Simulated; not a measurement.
## Single-point calculation, with input and output: EuPdH3

The run: single-point calculation of EuPdH3 (Pm-3m, 5 atoms in the cell). Method and program: DFT PBE, scalar-relativistic, plane waves, PAW, spin-polarised.

The structure derives from an entry of the Crystallography Open Database.

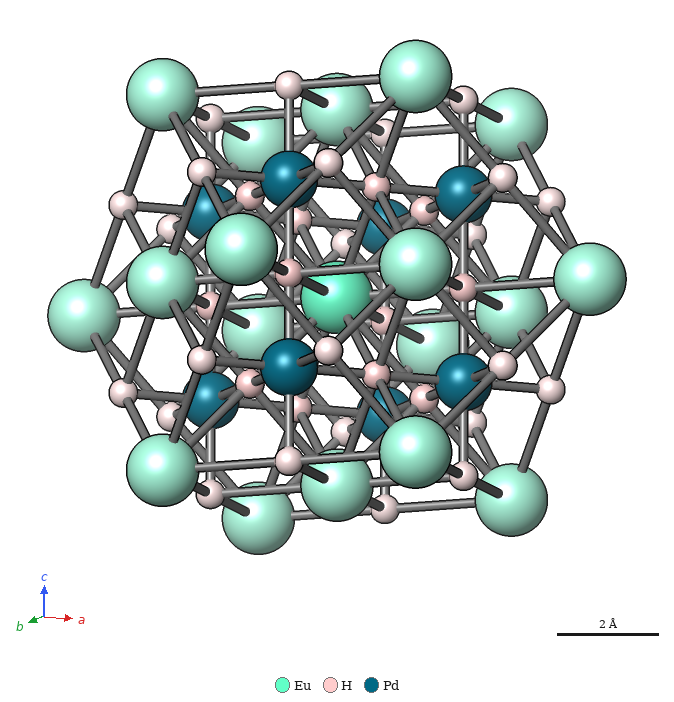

The structure (ball-and-stick view of the cell of the calculation, seen at an oblique angle; neighbours outside the cell are drawn fainter). An atom can appear more than once, as a periodic image.

## The input
```yaml
crystal:
  lattice:
    - [3.81272427, 0.0, 0.0]
    - [0.0, 3.81272427, 0.0]
    - [0.0, 0.0, 3.81272427]
  atoms:
    - { symbol: Eu, position: [0.5, 0.5, 0.5], spin: 7.0 }
    - { symbol: H, position: [0.5, 0.0, 0.0] }
    - { symbol: H, position: [0.0, 0.5, 0.0] }
    - { symbol: H, position: [0.0, 0.0, 0.5] }
    - { symbol: Pd, position: [0.0, 0.0, 0.0] }
basis:
  ecutwfc: 420
kpoints:
  mp_grid: { grid: [6, 6, 6] }
hamiltonian:
  xc: pbe
scf:
  occupations: { method: gaussian, width: 0.1 }
  lower_state_search: "off"
output:
  forces: true
  stress: true
  eigenvalues: true
  populations: true
  hubbard: { sites: [{ species: Eu, l: f }] }
magnetization:
  spin_polarized: true
```

Run on 8 threads of Intel Xeon (Sapphire Rapids), 32 GiB of memory available, shared host.

Command:
```bash
dft run input.yaml --threads 8 --pin off --max-ram 14336MiB --backend cpu --events-out ev --progress --plain --runs-dir out
```

## Log
```
Eu: projections on atomic orbitals take those of the free atom [Kr 4d10] 4f7 5s2 5p6 5d0 6s2, of charge +0.00 (hamiltonian.pseudopotentials.projection_atoms); the dataset's partial waves leave at most 1.0e-3 of an orbital's norm unspanned inside its sphere
Engine: dft, x86_64-unknown-linux-gnu
Pseudopotentials: kind: paw
Pseudopotential: Eu, paw, valence charge 17, recommended cutoff 420 eV (normal), Eu.paw
Pseudopotential: H, paw, valence charge 1, recommended cutoff 420 eV (normal), H.paw
Pseudopotential: Pd, paw, valence charge 18, recommended cutoff 420 eV (normal), Pd.paw
Functional definition: PBE
  parameter kappa = 0.804
  parameter beta = 0.06672455060314922
  exchange = pbe_x(kappa = kappa, mu = beta*pi^2/3)
  correlation = pbe_c(beta = beta)
Crystal: 5 atoms, lattice volume = 55.425 Å³
Basis set: ecut = 420 eV, 1045 PW (Γ), exchange–correlation on 54×54×54 points (8 copies of the dense FFT grid, shifted against one another)
Bands: 28, of which v1, the nominal top of the filled ones, is band 19 counted from 1 (18 counted from 0)
Symmetry: 48 space group operations
Space group: Pm-3m (ITA 221), of the structure as read, at distance tolerance 3.8e-5 Å
Magnetic group: BNS 221.92 (UNI 1594), of the structure as read, at distance tolerance 3.8e-5 Å
k-points: 20 of 216
Non-local potential: Eu, projectors of the file, l = 0: 3, l = 1: 2, l = 2: 2, l = 3: 3
Non-local potential: H, projectors of the file, l = 0: 2, l = 1: 1
Non-local potential: Pd, projectors of the file, l = 0: 2, l = 1: 2, l = 2: 2, l = 3: 1
PAW form: soft (Blöchl's): semilocal exchange-correlation on the pseudo side does not see the compensation charge
PAW one-centre angular grid: Eu, 590 points (default); XC on 64 Gauss nodes
PAW one-centre angular grid: H, 110 points (default); XC on 64 Gauss nodes
PAW one-centre angular grid: Pd, 590 points (default); XC on 64 Gauss nodes
Initial density: superposition of atomic densities (chi_scale 0.1, normalization cell)
Starting moments: Σ|m| = 7 μB on 1 of 5 sites
Initial wavefunctions: pseudopotential atomic-orbital guess
Functional: x = pbe(κ = 0.804, μ = 0.2195149727645171), c = pbe(β = 0.06672455060314922)
SCF iter   1: F=—  HF=-15792.518356 eV  |F-HF|=—  |Δ(HF+E_count)|=         —  Δρ=2.93e-1 (↑2.93e-1 ↓1.90e-1)  dr2=5.29e1  dr2_m=2.31e1  M=7.294 μB ∫|m|=7.495 μB  β_m=1.00  ethr=3.10e-3  ⟨swp⟩=5.5  Hψ=4041  notcnv=0
preconditioner: auto → Kerker (q_TF=auto, 2.562 Å⁻¹)  [metal: Δε(μ)=0.008 eV  Ē_g=9.067 eV  σ=0.100 eV  W_gap=0.04  n_scr=18 (ndim 8)  ℏωp=26.4 eV  f_vac=0.000  D(μ)=5.50/eV (n_scr^D=80)]
spin=Collinear: Kerker preconditioning applied to the charge; magnetization (m = ρ↑ − ρ↓) channel mixes plain (no charge-response kernel on spin).
SCF iter   2: F=—  HF=-15784.424340 eV  |F-HF|=—  |Δ(HF+E_count)|=    8.09e0  Δρ=6.93e-2 (↑6.74e-2 ↓6.93e-2)  dr2=9.21e0  dr2_m=4.43e-2  M=6.388 μB ∫|m|=6.539 μB  β_m=0.30  ethr=3.10e-3  ⟨swp⟩=3.9  Hψ=3134  notcnv=0  defer=43
SCF iter   3: F=—  HF=-15787.582232 eV  |F-HF|=—  |Δ(HF+E_count)|=    3.16e0  Δρ=1.08e-1 (↑1.08e-1 ↓4.84e-2)  dr2=2.81e0  dr2_m=2.88e0  M=7.249 μB ∫|m|=7.354 μB  β_m=1.00  ethr=3.10e-3  ⟨swp⟩=3.7  Hψ=2808  notcnv=0  defer=76
SCF iter   4: F=—  HF=-15787.363864 eV  |F-HF|=—  |Δ(HF+E_count)|=   2.18e-1  Δρ=4.46e-2 (↑4.46e-2 ↓1.30e-2)  dr2=1.18e0  dr2_m=2.29e-1  M=7.229 μB ∫|m|=7.285 μB  β_m=1.00  ethr=3.10e-3  ⟨swp⟩=3.0  Hψ=1976  notcnv=0  defer=74
SCF iter   5: F=—  HF=-15788.058383 eV  |F-HF|=—  |Δ(HF+E_count)|=   6.95e-1  Δρ=1.39e-1 (↑1.39e-1 ↓2.20e-2)  dr2=1.12e1  dr2_m=2.42e0  M=6.158 μB ∫|m|=6.280 μB  β_m=0.30  ethr=3.10e-3  ⟨swp⟩=3.3  Hψ=2555  notcnv=0  defer=66
SCF iter   6: F=—  HF=-15788.750510 eV  |F-HF|=—  |Δ(HF+E_count)|=   6.92e-1  Δρ=3.83e-2 (↑3.83e-2 ↓1.13e-2)  dr2=4.17e-1  dr2_m=2.99e-1  M=7.220 μB ∫|m|=7.264 μB  β_m=1.00  ethr=3.10e-3  ⟨swp⟩=3.0  Hψ=2338  notcnv=0  defer=60
SCF iter   7: F=—  HF=-15789.081569 eV  |F-HF|=—  |Δ(HF+E_count)|=   3.31e-1  Δρ=2.26e-2 (↑2.26e-2 ↓4.43e-3)  dr2=3.32e-1  dr2_m=5.35e-2  M=7.227 μB ∫|m|=7.265 μB  β_m=1.00  ethr=1.10e-3  ⟨swp⟩=2.1  Hψ=1534  notcnv=0  defer=62
SCF iter   8: F=—  HF=-15789.316064 eV  |F-HF|=—  |Δ(HF+E_count)|=   2.34e-1  Δρ=8.33e-3 (↑8.33e-3 ↓1.61e-3)  dr2=2.20e-2  dr2_m=1.11e-2  M=7.119 μB ∫|m|=7.157 μB  β_m=0.30  ethr=8.72e-4  ⟨swp⟩=2.9  Hψ=1918  notcnv=0  defer=62
Mixer restart at iter 8: flushing history
spin-set hold released at iteration 8 (site moments contracting): the magnetisation degrees of freedom join the quasi-Newton model from the next iteration; the mixer history was flushed
SCF iter   9: F=—  HF=-15789.445262 eV  |F-HF|=—  |Δ(HF+E_count)|=   1.29e-1  Δρ=6.09e-3 (↑6.09e-3 ↓2.27e-3)  dr2=3.73e-2  dr2_m=3.34e-3  M=7.195 μB ∫|m|=7.231 μB  β_m=0.30  ethr=5.78e-5  ⟨swp⟩=2.2  Hψ=1955  notcnv=0  defer=63
SCF iter  10: F=—  HF=-15789.500724 eV  |F-HF|=—  |Δ(HF+E_count)|=   5.55e-2  Δρ=2.97e-3 (↑2.97e-3 ↓1.48e-3)  dr2=9.70e-4  dr2_m=2.36e-3  M=7.155 μB ∫|m|=7.191 μB  β_m=0.44  ethr=5.78e-5  ⟨swp⟩=2.2  Hψ=1716  notcnv=0  defer=63
SCF iter  11: F=—  HF=-15789.556927 eV  |F-HF|=—  |Δ(HF+E_count)|=   5.62e-2  Δρ=3.40e-3 (↑3.40e-3 ↓9.23e-4)  dr2=2.63e-3  dr2_m=2.27e-3  M=7.156 μB ∫|m|=7.192 μB  β_m=0.62  ethr=2.55e-6  ⟨swp⟩=2.1  Hψ=1904  notcnv=0  defer=63
SCF iter  12: F=—  HF=-15789.568111 eV  |F-HF|=—  |Δ(HF+E_count)|=   1.12e-2  Δρ=2.17e-3 (↑2.17e-3 ↓3.89e-4)  dr2=1.87e-3  dr2_m=7.35e-4  M=7.162 μB ∫|m|=7.197 μB  β_m=0.81  ethr=2.55e-6  ⟨swp⟩=2.0  Hψ=1654  notcnv=0  defer=63
SCF iter  13: F=—  HF=-15789.568725 eV  |F-HF|=—  |Δ(HF+E_count)|=   6.14e-4  Δρ=1.35e-4 (↑1.35e-4 ↓7.97e-5)  dr2=1.34e-5  dr2_m=2.07e-6  M=7.173 μB ∫|m|=7.207 μB  β_m=0.72  ethr=2.55e-6  ⟨swp⟩=2.0  Hψ=1555  notcnv=0  defer=63
SCF iter  14: F=—  HF=-15789.568694 eV  |F-HF|=—  |Δ(HF+E_count)|=   3.05e-5  Δρ=1.27e-4 (↑1.27e-4 ↓4.41e-5)  dr2=1.07e-5  dr2_m=2.50e-6  M=7.174 μB ∫|m|=7.209 μB  β_m=0.86  ethr=3.54e-8  ⟨swp⟩=2.0  Hψ=1555  notcnv=0  defer=63
SCF iter  15: F=—  HF=-15789.568694 eV  |F-HF|=—  |Δ(HF+E_count)|=   2.77e-7  Δρ=4.12e-5 (↑4.12e-5 ↓1.60e-5)  dr2=1.41e-6  dr2_m=2.33e-7  M=7.174 μB ∫|m|=7.209 μB  β_m=0.88  ethr=2.80e-8  ⟨swp⟩=1.0  Hψ=1057  notcnv=0  defer=63
SCF iter  16: F=-15789.568694 eV  HF=-15789.568694 eV  |F-HF|=2.40e-10  |Δ(HF+E_count)|=   2.65e-8  Δρ=1.68e-6 (↑1.68e-6 ↓1.51e-6)  dr2=5.48e-9  dr2_m=1.22e-10  M=7.174 μB ∫|m|=7.209 μB  ethr=2.63e-10  ⟨swp⟩=9.7  Hψ=5771  notcnv=0
SCF 1 converged in 16 iterations: F = -15789.568694 eV  dr2 = 5.48e-9
  greatest PAW one-centre occupation: 1.000 electrons in one spin orbital (limit 2), on the Eu atom at site 0 (counted from 0), in its partial waves of l = 0
```

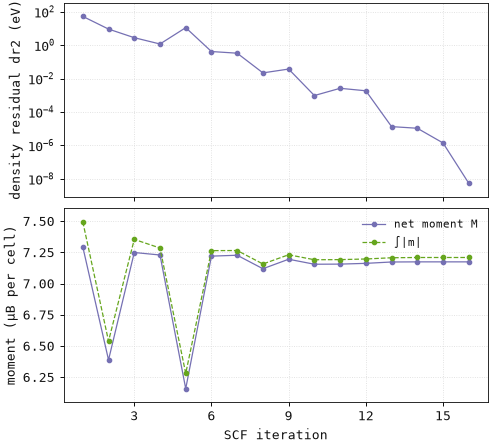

Convergence of the self-consistent field: density residual dr2 and magnetic moment against the SCF iteration. The residual falls unevenly and jumps up by a factor of two or more 2 times on the way down. The net moment goes from 7.3 to 7.2 μB per cell.

```
SCF converged after 16 iterations
Magnetization: 7.1742 μB (22.5871 up, 15.4129 down)
Absolute magnetization: 7.2100 μB (∫|ρ↑−ρ↓|, with the PAW one-centre terms)
Spin contamination: 0.0170 ħ² per cell (⟨S²⟩ above its minimum at these occupations)
Per-site moments (μB) at R_I (Å): [(6.713751789018886, 1.1121013142710057), (-0.00015664380308436375, 0.7863743806875), (-0.00015664380308382252, 0.7863743806875), (-0.0001566438030841964, 0.7863743806875), (0.06866021328237842, 0.7863743806875)]
Free energy (F): -15789.568694 eV
Harris-Foulkes:  -15789.568694 eV  (|F-HF|=2.40e-10)
Internal energy: -15789.557007 eV  (E = F + TS)
E sigma→0 (E₀):  -15789.562851 eV
Entropy (-TS):   -0.011687 eV (-2.337 meV/atom)
Fermi energy:    13.585479 eV
--- Per-component energies (eV) ---
  E_band       = -225.264820
  E_kinetic    = 907.477908
  E_local      = -4199.146621  (includes V_loc(G=0)·N_el)
  E_nonlocal   = 692.202840
  E_hartree    = 1689.455461
  E_xc         = -375.149308
  E_vxc        = -452.475926  (∫ρ·V_xc dr)
  E_paw        = -10138.804851  (= ΣΔE_a)
  E_vpaw       = -552.227258  (= ΣTr[D̂ρ^β])
  E_aug_tail   = -0.003119  (compensation charges beyond the density's cutoff)
  E_ewald      = -4365.589318
  E_smearing   = -0.011687  (= −TS)
  E_closure    = 0.000000  (closes the sum)
  Σ components = -15789.568694   (vs F -15789.568694, Δ=0.00e0)
--- Forces (eV/Å), atoms counted from 1 ---
  atom   1  Eu     0.00000000     0.00000000     0.00000000
  atom   2  H     -0.00000000     0.00000000     0.00000000
  atom   3  H      0.00000000     0.00000000     0.00000000
  atom   4  H      0.00000000     0.00000000     0.00000000
  atom   5  Pd    -0.00000000    -0.00000000     0.00000000
  max |Σ_I F_I| component: 6.29e-30 eV/Å
--- Stress (GPa, compression-positive) ---
       -0.648200       0.000000       0.000000
        0.000000      -0.648200       0.000000
       -0.000000       0.000000      -0.648200
  P = ⅓ Tr σ = -0.6482 GPa (-6.482 kbar)
--- Band table (eV; the first three rows and the last of 40) ---
  k-point 0 ↑: bands = ["-71.7835", "-37.5215", "-37.5215", "-37.5215", "-27.9066", "-6.5922", "-6.5922", "-6.5922", "4.2891", "6.5181", "6.5181", "10.1190", "10.1190", "10.1190", "13.2128", "13.2128", "13.2128", "13.2187", "13.2187", "13.2187", "13.3194", "14.1318", "14.1318", "18.0983", "18.0983", "18.0983", "18.2024", "18.2024"]
  k-point 1 ↑: bands = ["-71.7834", "-37.5232", "-37.5214", "-37.5214", "-27.9024", "-6.6911", "-6.5855", "-6.5855", "4.6459", "6.5897", "6.7189", "10.0705", "10.0705", "10.1361", "13.1067", "13.2165", "13.2334", "13.2334", "13.2445", "13.2445", "13.3330", "13.6134", "14.0503", "16.4616", "16.4616", "17.0898", "17.9032", "18.1256"]
  k-point 2 ↑: bands = ["-71.7833", "-37.5266", "-37.5213", "-37.5213", "-27.8940", "-6.8806", "-6.5720", "-6.5720", "5.5248", "6.7424", "7.1412", "9.9806", "9.9806", "10.1706", "11.6736", "13.2334", "13.2399", "13.2746", "13.2746", "13.3146", "13.3146", "13.3621", "13.8341", "15.2675", "15.2675", "17.0375", "17.9279", "17.9712"]
  k-point 19 ↓: bands = ["-71.7127", "-37.4567", "-37.4567", "-37.4567", "-24.7591", "-4.5682", "-4.5682", "-4.5682", "8.2547", "8.2547", "8.2547", "9.7599", "9.7599", "9.7599", "10.2978", "10.2978", "14.0153", "17.7486", "17.7486", "17.7486", "18.0286", "18.0286", "18.0286", "18.4984", "20.0440", "20.0440", "20.0440", "20.6083"]
--- Löwdin populations: 5 sites ---
  site symbol       q [e]    m [muB]
     0     Eu     17.0656     7.0935
     1      H      1.1852    -0.0041
     2      H      1.1852    -0.0041
     3      H      1.1852    -0.0041
     4     Pd     17.2329     0.0745
  spilling = 0.003839 (of n_electrons = 38.000000)
--- Occupation matrices: 1 shell (Löwdin-built; ε = 2.00e-2, provisional) ---
  Eu0 f_4F: site group Oh (m-3m)
  Eu0 f_4F up     Tr n = 6.8708  λ = 0.979 0.979 0.979 0.983 0.983 0.983 0.985  [7× z3 0.14 (T1u 0.43) T1u(0.43)]
  Eu0 f_4F dn     Tr n = 0.0306  λ = 0.003 0.003 0.003 0.003 0.006 0.006 0.006  [7× z3 0.14 (T1u 0.43) T1u(0.43)]
  Tr n, λ and their labels are of the run-group-symmetrised matrices; stabiliser: 48 of 96 elements of G0×{1,Θ} (closed), max defect 4.1e-15 at τ = 4.2e-3
```

## File populations.tsv
```
# site	symbol	l	j	q_up	q_dn
# orbitals = lowdin
# n_electrons = 38.000000
# spilling = 0.003839
# projection_atom_Eu: [Kr 4d10] 4f7 5s2 5p6 5d0 6s2
0	Eu	0_5S	-	0.971897	0.974856
0	Eu	0_6S	-	0.219733	0.192865
0	Eu	1_5P	-	2.992799	2.986587
0	Eu	2_5D	-	1.024307	0.801154
0	Eu	3_4F	-	6.870818	0.030635
1	H	0_1S	-	0.590529	0.594661
2	H	0_1S	-	0.590529	0.594661
3	H	0_1S	-	0.590529	0.594661
4	Pd	0_4S	-	0.995775	0.995115
4	Pd	1_4P	-	2.997011	2.995964
4	Pd	2_4D	-	4.660905	4.588147
```

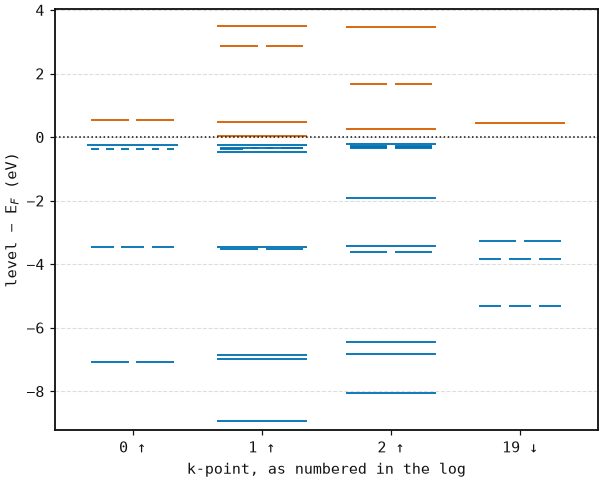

Kohn–Sham levels near the Fermi level (dotted) at the few k-points that the log prints; levels within 0.02 eV of each other stand side by side. The system is metallic on the full mesh.

## Results in brief

| quantity | value |
| --- | --- |
| outcome | converged |
| space group (tolerance 0.01 Å) | Pm-3m (221) |
| electrons treated | 38 |
| free energy | −15789.5687 eV |
| Fermi energy | 13.585 eV |
| gap on the k-point mesh | none (metallic) |
| net moment of the cell | 7.17 μB |
| integrated absolute moment | 7.21 μB |
| pressure | −0.65 GPa |
| largest force (length of the vector) | under 0.001 eV/Å |
| wall time | 0.99 s (CPU time 5 s) |
| peak memory | 0.49 GiB |

The electronic state found may not be the lowest one.
